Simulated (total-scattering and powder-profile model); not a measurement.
# Peak widths in the powder pattern of Eu₃Ga₈: size and strain

Eu₃Ga₈ in the orthorhombic space group Immm; a = 4.375 Å, b = 4.408 Å and c = 25.850 Å. The lines were simulated for Cu Kα₁ and Kα₂ radiation with everything equal but the crystallites: large ones, ones of 30 nm and 8 nm, and ones with a microstrain of 0.4 %. The left panel shows the shape that the simulation gives one line, without its neighbours; the right one shows the widths of all lines. All widths are those of the Kα₁ line alone; the Kα₂ line beside it widens the peak that is measured.

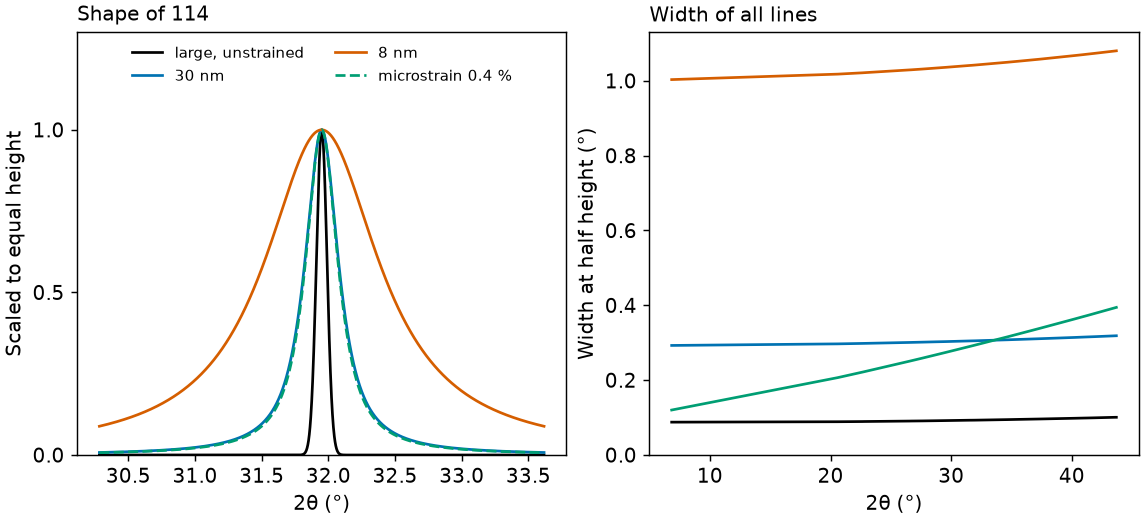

(114) at 32.0° is 0.093° wide for large, unstrained crystallites, which is the instrument's share, and 1.042° for crystallites of 8 nm. Scherrer's formula D = 0.9λ/(β cos θ), with the difference of 0.949° as β, gives 8.7 nm against the 8 nm put in; the two widths don't simply add, since the instrument's part is Gaussian and that of the size Lorentzian. Microstrain, a spread of the lattice constants, broadens lines by 4ε tan θ and so acts most at high angles (0.120° to 0.395° wide over this range at 0.4 %), while the size broadens them by 1/cos θ, nearly evenly at low angles. That difference tells the two apart.
